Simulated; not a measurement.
# Charge state 0 of Na_Mg in MgO (Fm-3m), part 2 of 2

Aim: the structure, spin and electronic states of Na_Mg in MgO (Fm-3m) with charge 0. The model is a cell of 54 host atoms with 1 Mg taken out and 1 Na put in.

Plane-wave PAW DFT, r2SCAN; relaxation and single points of a defect supercell.

So far: Set-up; Relaxing the atoms, r2SCAN.

**2. Relaxing the atoms, r2SCAN (continued)**

Level of this step: plane-wave PAW DFT, r2SCAN; relaxation of all atoms of a defect supercell; PAW set soft_1.

Step by step:

| step | energy less that of the first step (eV) | largest force component (eV/Å) |
| --- | --- | --- |
| 1 | 0.0000 | 2.6125 |
| 2 | -0.9736 | 1.2535 |
| 3 | -1.3666 | 0.1606 |
| 4 | -1.3694 | 0.0973 |
| 5 | -1.3712 | 0.0055 |
| 6 | -1.3712 | 0.0055 |

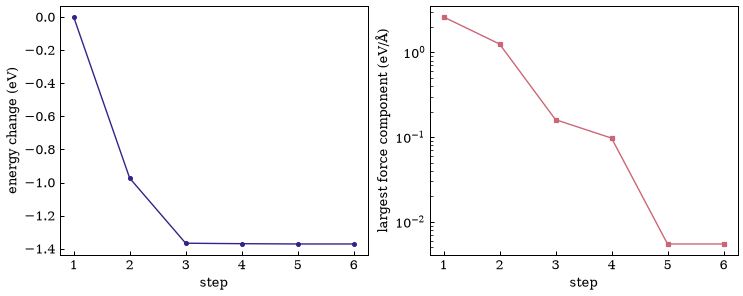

Energy and largest force along the relaxation.

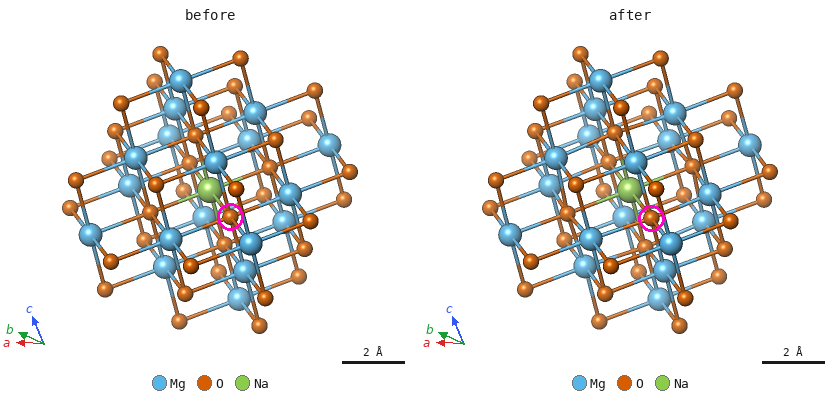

Before and after: the atoms that start within 5 Å of the centre. O32, which moves most, is ringed if it is among them.

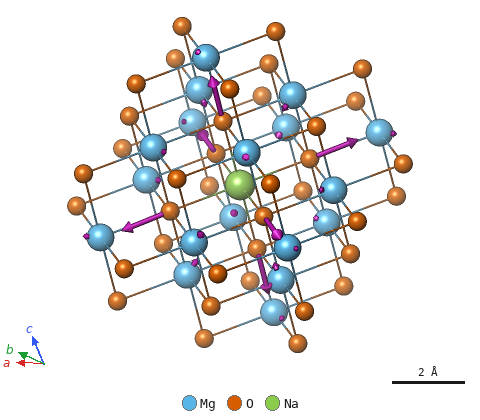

Displacements in the relaxation from the typed sites near the centre, exaggerated, the mean shift taken out; the longest in the cell stands for 0.10 Å.

The atoms that moved most (Å, from the sites as typed, ahead of the random displacement, the mean shift of all atoms taken out):

| atom | dx | dy | dz | length |
| --- | --- | --- | --- | --- |
| O32 | -0.001 | -0.104 | 0.001 | 0.104 |
| O46 | 0.001 | 0.104 | -0.001 | 0.104 |
| O34 | 0.104 | 0.001 | -0.001 | 0.104 |
| O44 | -0.104 | -0.001 | 0.001 | 0.104 |
| O50 | -0.002 | -0.001 | 0.103 | 0.103 |
| O28 | 0.001 | 0.001 | -0.102 | 0.103 |
| Mg13 | 0.013 | 0.000 | -0.014 | 0.019 |
| Mg35 | -0.013 | 0.000 | 0.014 | 0.019 |

The largest force component ends at 0.0055 eV/Å, within the tolerance of 0.02 eV/Å. The energy fell by 1.37 eV, counted from the randomly displaced start.

Neighbours of Na51 at the end:

| atom | distance (Å) |
| --- | --- |
| O28 | 2.206 |
| O50 | 2.206 |
| O34 | 2.207 |
| O46 | 2.207 |
| O32 | 2.208 |
| O44 | 2.208 |
| Mg35 | 2.956 |
| Mg53 | 2.956 |
| Mg13 | 2.956 |
| Mg47 | 2.957 |
| Mg49 | 2.957 |
| Mg37 | 2.957 |
| Mg21 | 2.960 |
| Mg9 | 2.960 |
| Mg15 | 2.962 |
| Mg33 | 2.963 |

**3. Single point on the relaxed structure**

Defect states can disperse in a cell of this size, so the energy is taken again at a 2×2×2 shifted mesh, on the relaxed structure. This run also reports how far each state near the gap is spread, and the spin density at the nuclei.

The sampling is now a 2×2×2 shifted mesh.

Input file q0_M1.point/input.yaml:

```yaml
crystal:
  checkpoint: "../q0_M1.relax.run"
  host: checkpoint
basis:
  ecutwfc: 500
  xc_grid: 2
hamiltonian:
  xc: r2scan
  pseudopotentials: { kind: paw, paw: { folder: soft_1 } }
kpoints:
  mp_grid: { grid: [2, 2, 2], shift: [0.5, 0.5, 0.5] }
magnetization:
  spin_polarized: true
  initial_magnetization: 1
  spin_locking: { lock_magnetization: hard }
scf:
  occupations: { method: fermi_dirac, width: 0.01 }
  max_iter: 100
output:
  forces: true
  eigenvalues: true
  charged_corrections:
    epsilon: 3.24
    static_epsilon: 10.37
    defect_position: [0.666667, 0.666667, 0.333333]
  eigenstates: { localisation: true }
  populations: true
  efg: {}
checkpoint:
  read: "../q0_M1.relax.run"
  write: "../q0_M1.point.run"
  compress: false
  write_wavefunctions: false
  write_every: 100000
```

The run is started by

```console
dft run input.yaml --threads 4 --pin off --max-ram 7536MiB --backend cpu --events-out ev --progress --plain --runs-dir out
```

Numbers of over 12 decimals in the logs are rounded to 6 here.

The log of the run:

```text
[...]
crystal.checkpoint: the structure is that of <dir>, a `relax` run, at its step 6: its result, under r2scan at a charge of 0 e; 54 atoms read, 0 with a starting moment; crystal.structure_sha256 for this input is
[...]
Crystal: 54 atoms, lattice volume = 502.776 Å³
Basis set: ecut = 500 eV, 12675 PW (Γ), exchange–correlation on 144×144×144 points (8 copies of the dense FFT grid, shifted against one another)
Bands: 270, of which v1, the nominal top of the filled ones, is band 216 counted from 1 (215 counted from 0)
Symmetry: 1 space group operations
[...]
k-points: 4 of 8 (time reversal used)
[...]
Stability of the state it starts from, as read at its close in the collinear treatment: not read, because the mixer in use, unlike msr1, does not test its closes by its own steps (another_mixer); its run was given moments
Starting moments: Σ|m| = 1 μB on 54 of 54 sites; this step starts from the density that it was given
[...]
SCF iter  14: F=-67011.970632 eV  HF=-67011.970632 eV  |F-HF|=7.13e-10  |Δ(HF+E_count)|=   1.28e-9  Δρ=9.14e-7 (↑7.79e-7 ↓9.14e-7)  dr2=8.93e-9  dr2_τ=1.64e-10  dr2_m=2.24e-10  M=1.000 μB ∫|m|=1.143 μB  ethr=6.69e-12  ⟨swp⟩=2.0  Hψ=3774  notcnv=0
SCF 1 converged in 14 iterations: F = -67011.970632 eV  dr2 = 8.93e-9
[...]
this state was not tested for a lower state beside it, because the mixer in use, unlike msr1, does not test its closes by its own steps (another_mixer; see scf.mixing.algorithm and scf.lower_state_search)
SCF converged after 14 iterations
Magnetization: 1.0000 μB (216.0000 up, 215.0000 down)
Absolute magnetization: 1.1429 μB (∫|ρ↑−ρ↓|, with the PAW one-centre terms)
[...]
Per-site moments (μB) at R_I (Å): [(-9.196190960245528e-5, 0.831103), (0.030412, 0.866056), (-0.000325264, 0.866754), [... 51 left out ...]
Free energy (F): -67011.970632 eV
[...]
Internal energy: -67011.965204 eV  (E = F + TS)
E sigma→0 (E₀):  -67011.967918 eV
Entropy (-TS):   -0.005429 eV (-0.101 meV/atom)
Fermi energy:    7.483791 (↑ 10.639241, ↓ 7.473717) eV
[...]
--- Forces (eV/Å), atoms counted from 1 ---
  atom   1  Mg    -0.04733583    -0.02659778    -0.00821032
  atom   2  O     -0.00366814    -0.00030677    -0.01611642
  [... 6 atoms left out ...]
  atom   9  Mg     0.00312432    -0.00497761     0.00007588
  [... 3 atoms left out ...]
  atom  13  Mg    -0.02479674    -0.00272547     0.04416482
  [... 14 atoms left out ...]
  atom  28  O     -0.02388796    -0.01855632     0.01647392
  [... 3 atoms left out ...]
  atom  32  O      0.02275990     0.04980366    -0.01475639
  [... 1 atom left out ...]
  atom  34  O     -0.04305383    -0.02208149     0.02421744
  [... 2 atoms left out ...]
  atom  37  Mg    -0.00360166    -0.01362817     0.03576713
  [... 6 atoms left out ...]
  atom  44  O      0.04414224     0.02077455    -0.02569731
  [... 1 atom left out ...]
  atom  46  O     -0.02064782    -0.04969265     0.01354281
  [... 3 atoms left out ...]
  atom  50  O      0.02878862     0.01805223    -0.01840619
  atom  51  Na    -0.00298622    -0.00261982    -0.00111870
  [... 3 atoms left out ...]
  max |Σ_I F_I| component: 4.03e-2 eV/Å
--- PAW observables at the nuclei: V_zz in 10²¹ V/m², potentials from the cell's mean, atoms counted from 1 ---
  [... 16 lines on atoms farther from the defect left out ...]
  atom   9  Mg V_zz =    -0.254878   η = 0.2825   by run symmetry: allowed
            electrostatic potential = -1105.452360 V   contact ρ = 7811.511776 e/Å³   contact ρ_s (e/Å³): all electrons -0.034357, valence -0.033119
  [... 6 lines on atoms farther from the defect left out ...]
  atom  13  Mg V_zz =    -0.261987   η = 0.3304   by run symmetry: allowed
[...]
atom  28  O  V_zz =    -1.684967   η = 0.0844   by run symmetry: allowed
[...]
atom  32  O  V_zz =    -1.780073   η = 0.3269   by run symmetry: allowed
[...]
atom  34  O  V_zz =    -1.767749   η = 0.3105   by run symmetry: allowed
[...]
atom  37  Mg V_zz =    -0.258971   η = 0.3355   by run symmetry: allowed
[...]
atom  44  O  V_zz =    -1.761212   η = 0.3113   by run symmetry: allowed
[...]
atom  46  O  V_zz =    -1.782342   η = 0.3240   by run symmetry: allowed
[...]
atom  50  O  V_zz =    -1.679310   η = 0.0870   by run symmetry: allowed
[...]
atom  51  Na V_zz =    -0.056181   η = 0.3311   by run symmetry: allowed
[...]
--- Band table (eV; the first three rows and the last of 8) ---
[...]
[... further k-points left out ...]
--- Löwdin populations: 54 sites ---
  site symbol       q [e]    m [muB]
     0     Mg      8.4347    -0.0021
     1      O      7.4071     0.0330
  [... 6 atoms left out ...]
     8     Mg      8.4303    -0.0020
  [... 3 atoms left out ...]
    12     Mg      8.4298    -0.0023
  [... 14 atoms left out ...]
    27      O      7.3744     0.0830
  [... 3 atoms left out ...]
    31      O      7.3795     0.0751
  [... 1 atom left out ...]
    33      O      7.3785     0.0767
  [... 2 atoms left out ...]
    36     Mg      8.4299    -0.0022
  [... 6 atoms left out ...]
    43      O      7.3786     0.0765
  [... 1 atom left out ...]
    45      O      7.3796     0.0749
  [... 3 atoms left out ...]
    49      O      7.3744     0.0831
    50     Na      8.3109    -0.0034
  [... 3 atoms left out ...]
  spilling = 0.008344 (of n_electrons = 431.000000)
```

It took 2.3 min on 4 threads of Intel Xeon Platinum 8375C at 2.90GHz (Ice Lake), shared host; peak memory 3.9 GiB.

In the SCF lines HF is the Harris–Foulkes energy and dr2 the Hartree energy of the density residual, in eV; the loop may stop once dr2 is under the threshold and the program's other checks hold. Hψ counts applications of the Hamiltonian.

Under r2SCAN at a 2×2×2 shifted mesh the largest force component on this structure is 0.07 eV/Å.

From eigenstates.tsv, first k-point; energies on the run's zero. The participation number counts the atoms that a state is spread over, of 54; bands count from 0.

| spin | band | energy (eV) | occupation | participation | largest share on | share |
| --- | --- | --- | --- | --- | --- | --- |
| down | 208 | 7.128 | 1.00 | 20.0 | O28 | 0.08 |
| down | 209 | 7.164 | 1.00 | 24.7 | O28 | 0.06 |
| down | 210 | 7.167 | 1.00 | 23.3 | O36 | 0.07 |
| down | 211 | 7.217 | 1.00 | 22.4 | O46 | 0.07 |
| down | 212 | 7.360 | 1.00 | 15.2 | O32 | 0.12 |
| down | 213 | 7.375 | 1.00 | 14.3 | O28 | 0.15 |
| down | 214 | 7.608 | 0.00 | 25.6 | O32 | 0.07 |
| down | 215 | 7.619 | 0.00 | 24.7 | O28 | 0.08 |
| down | 216 | 13.802 | 0.00 | 53.5 | O6 | 0.02 |
| down | 217 | 15.720 | 0.00 | 53.0 | O20 | 0.02 |
| down | 218 | 16.400 | 0.00 | 49.0 | O6 | 0.04 |
| up | 210 | 7.076 | 1.00 | 21.1 | O32 | 0.08 |
| up | 211 | 7.161 | 1.00 | 25.5 | O46 | 0.06 |
| up | 212 | 7.213 | 1.00 | 21.3 | O28 | 0.10 |
| up | 213 | 7.220 | 1.00 | 21.2 | O46 | 0.09 |
| up | 214 | 7.487 | 1.00 | 28.5 | O28 | 0.05 |
| up | 215 | 7.494 | 1.00 | 28.6 | O46 | 0.05 |
| up | 216 | 13.781 | 0.00 | 53.6 | O6 | 0.02 |
| up | 217 | 15.703 | 0.00 | 53.0 | O20 | 0.02 |
| up | 218 | 16.380 | 0.00 | 49.2 | O6 | 0.04 |
| up | 219 | 16.454 | 0.00 | 49.2 | O10 | 0.03 |
| up | 220 | 16.454 | 0.00 | 49.1 | O48 | 0.03 |

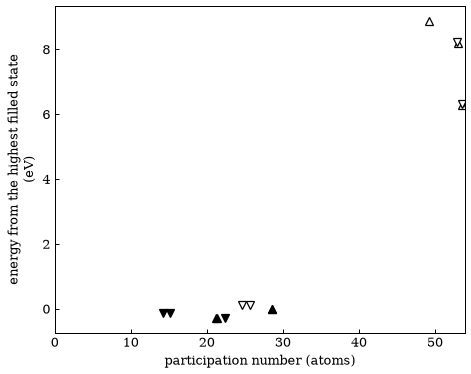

States next to the filling edge at the first k-point: energy against spread. Filled marks are occupied, open marks empty; triangles up and down are the spins.

Löwdin populations of the atoms near the centre, and their excess over far atoms of the same element, which can also hold differences between inequivalent host sites (the log counts sites from 0):

| atom | distance from the centre (Å) | electrons | excess |
| --- | --- | --- | --- |
| Na51 | 0.01 | 8.311 | - |
| O50 | 2.20 | 7.374 | -0.033 |
| O44 | 2.20 | 7.379 | -0.029 |
| O46 | 2.20 | 7.380 | -0.028 |
| O34 | 2.21 | 7.378 | -0.029 |
| O32 | 2.21 | 7.379 | -0.028 |
| O28 | 2.21 | 7.374 | -0.033 |
| Mg13 | 2.95 | 8.430 | -0.005 |

The largest moments in the atoms' spheres: O50 0.07, O28 0.07, O34 0.07, O44 0.07, O32 0.07, O46 0.07 μB.

Isotropic hyperfine couplings from the contact spin densities (Fermi contact term with core polarisation, no dipolar part), the largest:

| atom | isotope | distance from the centre (Å) | contact spin density (e/Å³) | A (MHz) |
| --- | --- | --- | --- | --- |
| Na51 | 23Na | 0.01 | -0.0448 | -7.9 |
| O28 | 17O | 2.21 | 0.0668 | -6.0 |
| O50 | 17O | 2.20 | 0.0668 | -6.0 |
| O34 | 17O | 2.21 | 0.0609 | -5.5 |
| O44 | 17O | 2.20 | 0.0606 | -5.4 |
| O32 | 17O | 2.21 | 0.0594 | -5.3 |
| O46 | 17O | 2.20 | 0.0590 | -5.3 |
| O18 | 17O | 4.70 | 0.0327 | -2.9 |
| O12 | 17O | 4.70 | 0.0325 | -2.9 |
| O24 | 17O | 4.70 | 0.0304 | -2.7 |

From the caveats of place-levels on the r2SCAN run of this state at a 2×2×2 shifted mesh, each cut to its opening words:

- charge 0 (1 μB): its alignment with the host at atomic sites is doubtful: the cell is too small to show whether the defect's potential has decayed: take a larger one
- charge 0 (1 μB): its moments are held at its close (magnetization.spin_locking), by a field of 0.010 eV a Bohr magneton, and its energy and levels are of the state that this [...]
- charge 0 (1 μB): flagged: stability check not made

**4. Outcome**

| Quantity | Value |
| --- | --- |
| charge | 0 |
| total moment | 1.00 μB, locked in the input |
| energy gained in the first finished relaxation of this state as set up | 1.37 eV, from the randomly displaced start |
| largest displacement from the ideal sites | 0.10 Å |
| neighbours of Na51 | O 2.21, O 2.21, O 2.21, O 2.21, O 2.21, O 2.21 Å |
| move of Na51 off its site | 0.00 Å |
| states at the filling edge | filled in part |
| largest moment in an atom's sphere | 0.07 μB on O50; 5 others come within a tenth of that |

In words: At charge 0 the cell relaxes by 1.37 eV from its start (a figure that depends in part on that start) in its first finished relaxation; after the last one (r2SCAN) atoms stand up to 0.10 Å from the ideal sites. place-levels (r2SCAN) holds charge 0 at 1 μB, and puts (+1/0) at 0.00 eV (with band filling) and (0/−1) at 0.20 eV above the valence top, with a gap of 5.68 eV. The energy fell by 1.371 eV from the randomly displaced start; against the sites as typed, O32 ends farthest off, by 0.10 Å, once the mean shift is taken out. Under r2SCAN at a 2×2×2 shifted mesh, some levels at the filling edge are filled in part, under a smearing of 0.01 eV. Under r2SCAN the spin or a carrier reads as spread out; as far as it is, those hyperfine couplings shrink as the cell grows and aren't those of a centre alone. What this leaves open: the images are only 8.9 Å apart; r2SCAN makes the gap too small and tends to spread out bound carriers.

[Logs are printed without paths, hosts, clocks, repeated set-up lines and the standing remarks that a program may print on its own settings, such as how far it seeks lower states.]

[Hosts, paths, dates, database ids (printed as entryN), source tags and the programs' standing remarks are cut or masked in the printed files.]

[A defect's name tells the site on which it was built; relaxed atoms can leave that site.]

[For some hosts the program warned that the k-mesh of the response run may be too coarse for force constants and the static dielectric constant; such warnings are not shown here.]
